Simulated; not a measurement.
**Molecular dynamics, with input and output: C$_{6}$H$_{8}$N$_{2}$ (part 1 of 3)**

C$_{6}$H$_{8}$N$_{2}$, computed with RKS revPBE/def2-SVP.

The geometry comes from this level: PBE0-D4/def2-TZVP. Figures and captions count atoms from 1; the log counts them from 0 in places.

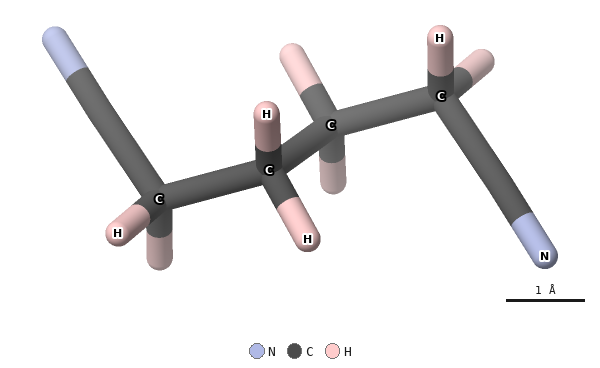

Fig. 1: The starting structure (stick view, seen at a tilt). Bond lengths as drawn: C–C 1.45 to 1.53 Å, C–H 1.09 Å and C–N 1.15 Å.

Summary:

| quantity | value |
| --- | --- |
| outcome | finished |
| mean temperature over the second half | 325 K |
| trajectory | 30 steps, 30 fs |
| ensemble | nve |
| temperature in the input | 500 K |
| time step | 1 fs |
| potential energy (last step) | −9321.5933 eV |
| SCF solution under orbital rotations (last step) | stable |
| largest force (length of the vector) (last step) | 3.921 eV/Å |
| dipole moment (last step) | 0.80 D |
| hardware | 2 CPU threads, shared host |
| wall time | 80 s (CPU time 2.6 min) |
| peak memory | 0.24 GiB |

Notes:

So short a trajectory is not equilibrated.

Input file:
```yaml
crystal:
  periodic: [false, false, false]
  atoms:
    - {symbol: N, position_ang: [3.022881, 0.289841, -1.790594]}
    - {symbol: C, position_ang: [2.030348, 0.796015, -1.507159]}
    - {symbol: C, position_ang: [0.759349, 1.397112, -1.132870]}
    - {symbol: C, position_ang: [-0.242672, 0.362284, -0.621444]}
    - {symbol: C, position_ang: [0.242712, -0.362296, 0.621423]}
    - {symbol: C, position_ang: [-0.759372, -1.397081, 1.132851]}
    - {symbol: C, position_ang: [-2.030345, -0.795990, 1.507215]}
    - {symbol: N, position_ang: [-3.022864, -0.289851, 1.790757]}
    - {symbol: H, position_ang: [0.357725, 1.920692, -2.004295]}
    - {symbol: H, position_ang: [0.952195, 2.154635, -0.366814]}
    - {symbol: H, position_ang: [-1.183192, 0.878407, -0.409512]}
    - {symbol: H, position_ang: [-0.448575, -0.360906, -1.416667]}
    - {symbol: H, position_ang: [1.183212, -0.878477, 0.409522]}
    - {symbol: H, position_ang: [0.448670, 0.360915, 1.416604]}
    - {symbol: H, position_ang: [-0.357770, -1.920753, 2.004239]}
    - {symbol: H, position_ang: [-0.952300, -2.154537, 0.366753]}
basis:
  gaussian: {orbitals: def2-SVP}
hamiltonian: {xc: {name: revPBE}}
md: {timestep: 1 fs, n_steps: 30, ensemble: nve, temperature: 500, initial_velocities: maxwell_boltzmann, seed: 828}
```

Launched with:
```bash
dft run in.yaml --threads 2 --pin off --events-out ev --progress --plain --max-ram 32768MiB --backend cpu
```

Output:
```
Functional definition: revPBE
  name "revPBE"
  cite "Zhang & Yang, Phys. Rev. Lett. 80, 890 (1998) doi:10.1103/PhysRevLett.80.890"
  cite "Perdew, Burke & Ernzerhof, Phys. Rev. Lett. 77, 3865 (1996) doi:10.1103/PhysRevLett.77.3865"
  parameter kappa = 1.245
  parameter beta = 0.06672455060314922
  exchange = pbe_x(kappa = kappa, mu = beta*pi^2/3)
  correlation = pbe_c(beta = beta)
1756 factors; their error is unknown
mean field evaluation 1: about -9308.4710 eV, gradient 7.4e1 eV
mean field evaluation 2: about -9290.3179 eV, gradient 1.1e2 eV
mean field evaluation 4: about -9322.0420 eV, gradient 7.7e0 eV
mean field evaluation 8: about -9322.1873 eV, gradient 2.0e-1 eV
mean field evaluation 16: about -9322.1008 eV, gradient 2.4e-3 eV
mean field -9322.10078096 eV, -342.5808849533 hartree, gradient 1.3e-5 eV, S^2 0.000000; 0 other end points of the search recorded, 0 dependent functions left out
the calculation of the forces begins
reference -9322.10082713 eV, -342.5808866502 hartree; 29, 29 occupied and 123, 123 virtual orbitals, 1756 factors
md step     0: t =     0.00 fs  T =   500.0 K  F+E_penalty+E_count = -9322.10078096 eV  E_kin = 0.904820 eV  conserved = -9321.19596096 eV  (31 SCF iters)
these checks for a lower state are left out or cut short: starts, cluster_reference, orbital_swaps, neighbouring_geometries, increment
1756 factors; their error is unknown
mean field -9322.00983995 eV, -342.5775429330 hartree, gradient 1.1e-5 eV, S^2 0.000000; 0 other end points of the search recorded, 0 dependent functions left out
the calculation of the forces begins
reference -9322.00988597 eV, -342.5775446240 hartree; 29, 29 occupied and 123, 123 virtual orbitals, 1756 factors
md step     1: t =     1.00 fs  T =   454.4 K  F+E_penalty+E_count = -9322.00983995 eV  E_kin = 0.822228 eV  conserved = -9321.18761163 eV  (32 SCF iters)
[... from here on the SCF iterations and repeated set-up lines of each step are left out, up to the last step ...]
md step     2: t =     2.00 fs  T =   402.1 K  F+E_penalty+E_count = -9321.90956114 eV  E_kin = 0.727588 eV  conserved = -9321.18197322 eV  (32 SCF iters)
md step     3: t =     3.00 fs  T =   382.7 K  F+E_penalty+E_count = -9321.87917960 eV  E_kin = 0.692555 eV  conserved = -9321.18662509 eV  (32 SCF iters)
md step     4: t =     4.00 fs  T =   368.5 K  F+E_penalty+E_count = -9321.85805488 eV  E_kin = 0.666773 eV  conserved = -9321.19128169 eV  (33 SCF iters)
md step     5: t =     5.00 fs  T =   324.4 K  F+E_penalty+E_count = -9321.77656609 eV  E_kin = 0.587054 eV  conserved = -9321.18951233 eV  (33 SCF iters)
md step     6: t =     6.00 fs  T =   258.9 K  F+E_penalty+E_count = -9321.65396235 eV  E_kin = 0.468580 eV  conserved = -9321.18538274 eV  (33 SCF iters)
md step     7: t =     7.00 fs  T =   205.0 K  F+E_penalty+E_count = -9321.55297312 eV  E_kin = 0.370994 eV  conserved = -9321.18197944 eV  (33 SCF iters)
md step     8: t =     8.00 fs  T =   194.4 K  F+E_penalty+E_count = -9321.53143928 eV  E_kin = 0.351710 eV  conserved = -9321.17972969 eV  (34 SCF iters)
md step     9: t =     9.00 fs  T =   242.3 K  F+E_penalty+E_count = -9321.62150777 eV  E_kin = 0.438417 eV  conserved = -9321.18309089 eV  (34 SCF iters)
md step    10: t =    10.00 fs  T =   318.5 K  F+E_penalty+E_count = -9321.76846854 eV  E_kin = 0.576291 eV  conserved = -9321.19217724 eV  (32 SCF iters)
md step    11: t =    11.00 fs  T =   358.5 K  F+E_penalty+E_count = -9321.84364292 eV  E_kin = 0.648691 eV  conserved = -9321.19495177 eV  (32 SCF iters)
md step    12: t =    12.00 fs  T =   343.3 K  F+E_penalty+E_count = -9321.80865747 eV  E_kin = 0.621184 eV  conserved = -9321.18747380 eV  (32 SCF iters)
md step    13: t =    13.00 fs  T =   323.0 K  F+E_penalty+E_count = -9321.76667105 eV  E_kin = 0.584468 eV  conserved = -9321.18220260 eV  (33 SCF iters)
md step    14: t =    14.00 fs  T =   334.8 K  F+E_penalty+E_count = -9321.79236264 eV  E_kin = 0.605943 eV  conserved = -9321.18641922 eV  (33 SCF iters)
md step    15: t =    15.00 fs  T =   353.9 K  F+E_penalty+E_count = -9321.83122460 eV  E_kin = 0.640460 eV  conserved = -9321.19076433 eV  (33 SCF iters)
md step    16: t =    16.00 fs  T =   347.3 K  F+E_penalty+E_count = -9321.81819537 eV  E_kin = 0.628531 eV  conserved = -9321.18966400 eV  (33 SCF iters)
md step    17: t =    17.00 fs  T =   318.3 K  F+E_penalty+E_count = -9321.76292005 eV  E_kin = 0.576003 eV  conserved = -9321.18691666 eV  (33 SCF iters)
md step    18: t =    18.00 fs  T =   289.0 K  F+E_penalty+E_count = -9321.70761649 eV  E_kin = 0.522958 eV  conserved = -9321.18465834 eV  (33 SCF iters)
md step    19: t =    19.00 fs  T =   282.0 K  F+E_penalty+E_count = -9321.69284654 eV  E_kin = 0.510300 eV  conserved = -9321.18254631 eV  (34 SCF iters)
md step    20: t =    20.00 fs  T =   311.5 K  F+E_penalty+E_count = -9321.74864517 eV  E_kin = 0.563707 eV  conserved = -9321.18493795 eV  (34 SCF iters)
md step    21: t =    21.00 fs  T =   355.4 K  F+E_penalty+E_count = -9321.83543816 eV  E_kin = 0.643087 eV  conserved = -9321.19235102 eV  (33 SCF iters)
md step    22: t =    22.00 fs  T =   363.5 K  F+E_penalty+E_count = -9321.85115954 eV  E_kin = 0.657766 eV  conserved = -9321.19339372 eV  (33 SCF iters)
md step    23: t =    23.00 fs  T =   332.0 K  F+E_penalty+E_count = -9321.78572578 eV  E_kin = 0.600858 eV  conserved = -9321.18486759 eV  (34 SCF iters)
md step    24: t =    24.00 fs  T =   319.7 K  F+E_penalty+E_count = -9321.75894492 eV  E_kin = 0.578524 eV  conserved = -9321.18042137 eV  (33 SCF iters)
md step    25: t =    25.00 fs  T =   356.1 K  F+E_penalty+E_count = -9321.83190906 eV  E_kin = 0.644372 eV  conserved = -9321.18753699 eV  (33 SCF iters)
md step    26: t =    26.00 fs  T =   393.3 K  F+E_penalty+E_count = -9321.90601070 eV  E_kin = 0.711765 eV  conserved = -9321.19424540 eV  (33 SCF iters)
md step    27: t =    27.00 fs  T =   379.5 K  F+E_penalty+E_count = -9321.87967466 eV  E_kin = 0.686801 eV  conserved = -9321.19287354 eV  (34 SCF iters)
md step    28: t =    28.00 fs  T =   319.4 K  F+E_penalty+E_count = -9321.76559958 eV  E_kin = 0.577934 eV  conserved = -9321.18766527 eV  (33 SCF iters)
md step    29: t =    29.00 fs  T =   254.4 K  F+E_penalty+E_count = -9321.64300665 eV  E_kin = 0.460332 eV  conserved = -9321.18267491 eV  (34 SCF iters)
these checks for a lower state are left out or cut short: starts, cluster_reference, orbital_swaps, neighbouring_geometries, increment
1756 factors; their error is unknown
mean field -9321.59325433 eV, -342.5622336937 hartree, gradient 1.6e-5 eV, S^2 0.000000; 0 other end points of the search recorded, 0 dependent functions left out
the calculation of the forces begins
reference -9321.59330128 eV, -342.5622354192 hartree; 29, 29 occupied and 123, 123 virtual orbitals, 1756 factors
1756 factors; their error is unknown
mean field evaluation 256: about -9321.5933 eV, gradient 3.0e-5 eV
mean field -9321.59325433 eV, -342.5622336937 hartree, gradient 3.0e-5 eV, S^2 0.000000; 1 other end points of the search recorded, 0 dependent functions left out
the calculation of the forces begins
reference -9321.59330128 eV, -342.5622354192 hartree; 29, 29 occupied and 123, 123 virtual orbitals, 1756 factors
md step    30: t =    30.00 fs  T =   228.5 K  F+E_penalty+E_count = -9321.59325433 eV  E_kin = 0.413456 eV  conserved = -9321.17979839 eV  (33 SCF iters)
```

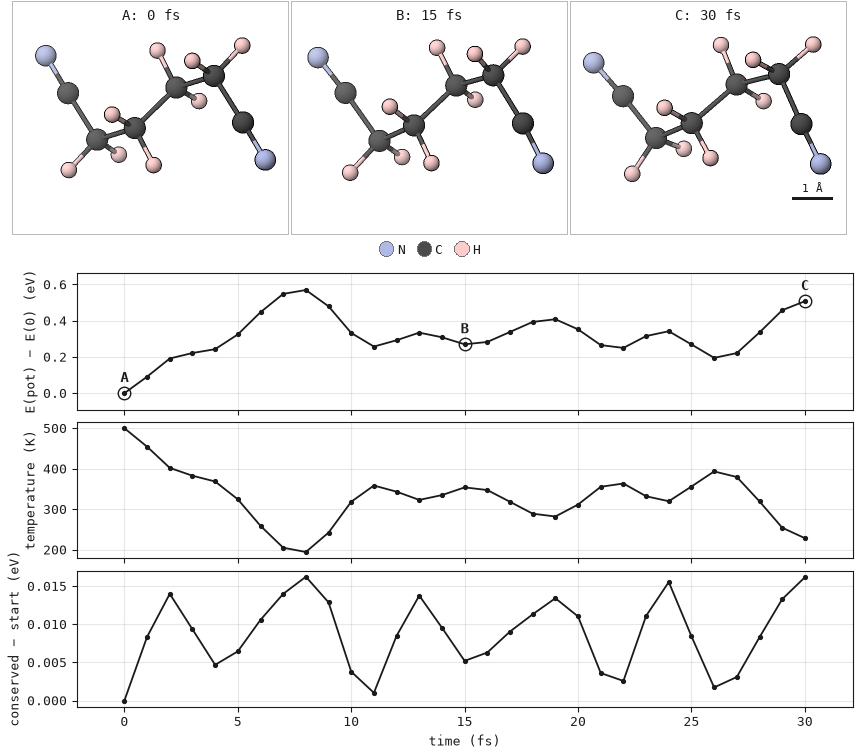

Fig. 2: Frames of the molecular dynamics (ball-and-stick, seen at a tilt) above the curves, on which the letters mark them. The trajectory kept here has 31 frames over 30 fs. The temperature starts at 500 K, ranges from 194 to 500 K and averages 325 K over the second half. The potential energy ends 0.508 eV above its first value. The conserved quantity stays within 0.016 eV. After an unweighted best fit of the last frame on the first, the root-mean-square displacement is 0.18 Å, and N8 has moved furthest (0.40 Å).

```
Total energy: -9321.59330128 eV, -342.5622354192 hartree
Atom 0 at     3.083336     0.206103    -1.690476 Å, force     2.424434    -1.350728    -0.334719 eV/Å
Atom 1 at     2.120555     0.802477    -1.480332 Å, force    -2.537418     1.279224    -0.104831 eV/Å
Atom 2 at     0.816773     1.463188    -1.318252 Å, force    -0.663015     0.263393     1.020470 eV/Å
Atom 3 at    -0.274292     0.426845    -0.715146 Å, force    -0.272307     0.075246    -2.037054 eV/Å
Atom 4 at     0.160304    -0.242548     0.622556 Å, force    -2.039895     1.049752     0.430565 eV/Å
Atom 5 at    -0.840751    -1.387153     1.060708 Å, force     2.180204    -0.338457    -0.919989 eV/Å
Atom 6 at    -2.082992    -0.887516     1.525737 Å, force     1.787448    -0.919076    -0.544403 eV/Å
Atom 7 at    -2.985431    -0.396214     2.027760 Å, force    -3.275257     1.575726     1.471461 eV/Å
Atom 8 at     0.525773     2.011287    -2.311909 Å, force     0.191021    -0.830786     1.590201 eV/Å
Atom 9 at     0.949489     2.179955    -0.456108 Å, force    -0.015515     0.278503    -0.836529 eV/Å
Atom 10 at    -1.294461     0.941742    -0.636567 Å, force     1.007818    -0.315155    -0.029396 eV/Å
Atom 11 at    -0.376820    -0.345957    -1.594066 Å, force    -0.089223     0.664586     1.568467 eV/Å
Atom 12 at     1.092701    -0.700664     0.430659 Å, force     1.784993    -0.826562    -0.011538 eV/Å
Atom 13 at     0.263387     0.489924     1.504027 Å, force    -0.021074    -0.530112    -1.081358 eV/Å
Atom 14 at    -0.330388    -2.007644     1.853663 Å, force    -0.436872     0.201468    -0.375161 eV/Å
Atom 15 at    -0.993355    -2.015261     0.156789 Å, force    -0.025343    -0.277022     0.193814 eV/Å
Dipole moment:    -0.011412     0.060486    -0.154036 e Å
```

Trajectory as extended XYZ (Å, eV, eV/Å), 31 frames, from step=0 to step=30:
```
16
Properties=species:S:1:pos:R:3:forces:R:3 step=0 time_fs=0.0 energy=-9322.10078 temperature=500.0
N     3.0229    0.2898   -1.7906    2.5792  -1.3143  -0.7377
C     2.0303    0.7960   -1.5072   -1.9713   1.1692   0.5016
C     0.7593    1.3971   -1.1329    0.0319  -0.1616  -0.0340
C    -0.2427    0.3623   -0.6214    0.1312   0.1056   0.0511
C     0.2427   -0.3623    0.6214   -0.1314  -0.1060  -0.0511
C    -0.7594   -1.3971    1.1329   -0.0315   0.1615   0.0341
C    -2.0303   -0.7960    1.5072    1.9714  -1.1689  -0.5017
N    -3.0229   -0.2899    1.7908   -2.5793   1.3143   0.7380
H     0.3577    1.9207   -2.0043   -0.2186   0.3170  -0.4475
H     0.9522    2.1546   -0.3668    0.0790   0.4324   0.3739
H    -1.1832    0.8784   -0.4095   -0.4895   0.2509   0.0752
H    -0.4486   -0.3609   -1.4167   -0.1392  -0.3569  -0.4125
H     1.1832   -0.8785    0.4095    0.4894  -0.2508  -0.0754
H     0.4487    0.3609    1.4166    0.1391   0.3570   0.4128
H    -0.3578   -1.9208    2.0042    0.2186  -0.3169   0.4473
H    -0.9523   -2.1545    0.3668   -0.0789  -0.4326  -0.3740
16
Properties=species:S:1:pos:R:3:forces:R:3 step=1 time_fs=1.0 energy=-9322.00984 temperature=454.4
N     3.0253    0.2846   -1.7871    2.6221  -1.3261  -0.7634
C     2.0361    0.7991   -1.5088   -2.1664   1.2044   0.6791
C     0.7564    1.3943   -1.1315    0.5021  -0.6905   0.4686
C    -0.2445    0.3606   -0.6239    0.6874   0.5946   0.5072
C     0.2397   -0.3518    0.6213    0.6347  -1.1808  -0.7084
C    -0.7602   -1.4017    1.1253    0.1143   0.3610  -0.1781
C    -2.0312   -0.7944    1.5061    1.5976  -1.1304  -0.4334
N    -3.0268   -0.2912    1.8017   -2.0672   1.0770   0.6081
H     0.3621    1.8736   -1.9987   -0.5830   0.8800  -1.1977
H     0.9291    2.1490   -0.3684    0.1853   0.6573   0.4640
H    -1.1690    0.8756   -0.4044   -0.8884   0.5031   0.1430
H    -0.4455   -0.3050   -1.4363   -0.3372  -1.1525  -0.9152
H     1.2171   -0.8809    0.4028   -0.5288   0.3223   0.2128
H     0.4244    0.3674    1.4073    0.2624   0.6479   0.7209
H    -0.3284   -1.9020    1.9917    0.1232  -0.4525   0.5518
H    -0.9245   -2.1568    0.3427   -0.1582  -0.3147  -0.1594
16
Properties=species:S:1:pos:R:3:forces:R:3 step=2 time_fs=2.0 energy=-9321.90956 temperature=402.1
N     3.0296    0.2784   -1.7842    2.1937  -1.0902  -0.6574
C     2.0401    0.8031   -1.5098   -1.8277   0.9681   0.7024
C     0.7539    1.3909   -1.1298    0.7589  -0.7060   0.7187
C    -0.2458    0.3593   -0.6259    0.8266   0.8371   0.6377
C     0.2372   -0.3423    0.6206    1.1383  -1.8132  -1.0066
C    -0.7610   -1.4060    1.1176    0.3685   0.3275  -0.2630
C    -2.0307   -0.7936    1.5047    0.8459  -0.8951  -0.2367
N    -3.0322   -0.2918    1.8130   -1.2154   0.6704   0.3626
H     0.3609    1.8349   -2.0046   -0.7302   1.1470  -1.4889
H     0.9077    2.1497   -0.3656    0.2379   0.6909   0.3578
H    -1.1633    0.8775   -0.3978   -0.9805   0.5787   0.1399
H    -0.4456   -0.2602   -1.4648   -0.4329  -1.5306  -1.0165
H     1.2459   -0.8803    0.3980   -1.2047   0.6978   0.4110
H     0.4026    0.3801    1.4049    0.3092   0.6912   0.7587
H    -0.2979   -1.8876    1.9844   -0.0691  -0.4614   0.4409
H    -0.8981   -2.1621    0.3172   -0.2184  -0.1122   0.1393
16
Properties=species:S:1:pos:R:3:forces:R:3 step=3 time_fs=3.0 energy=-9321.87918 temperature=382.7
N     3.0353    0.2715   -1.7816    1.4019  -0.6527  -0.4530
C     2.0426    0.8078   -1.5103   -1.0768   0.5159   0.5999
C     0.7520    1.3870   -1.1275    0.6896  -0.1728   0.4453
C    -0.2465    0.3588   -0.6274    0.4664   0.8029   0.2639
C     0.2356   -0.3343    0.6191    1.3601  -1.9416  -0.8809
C    -0.7615   -1.4100    1.1097    0.6963   0.1913  -0.1924
C    -2.0295   -0.7936    1.5030   -0.0799  -0.5605   0.0336
N    -3.0384   -0.2920    1.8246   -0.2063   0.1872   0.0492
H     0.3528    1.8073   -2.0247   -0.5531   1.0475  -1.0814
H     0.8886    2.1570   -0.3594    0.2503   0.5377   0.0842
H    -1.1670    0.8850   -0.3900   -0.7271   0.4421   0.0446
H    -0.4499   -0.2300   -1.5029   -0.3836  -1.4168  -0.5219
H     1.2633   -0.8730    0.3973   -1.5113   0.8628   0.5089
H     0.3838    0.3994    1.4097    0.2824   0.4474   0.4905
H    -0.2681   -1.8775    1.9813   -0.3322  -0.3836   0.1801
H    -0.8739   -2.1685    0.2930   -0.2766   0.0931   0.4294
```

Hardware used: 2 threads of AMD EPYC 7R13. The machine was shared, and the program was a development build.
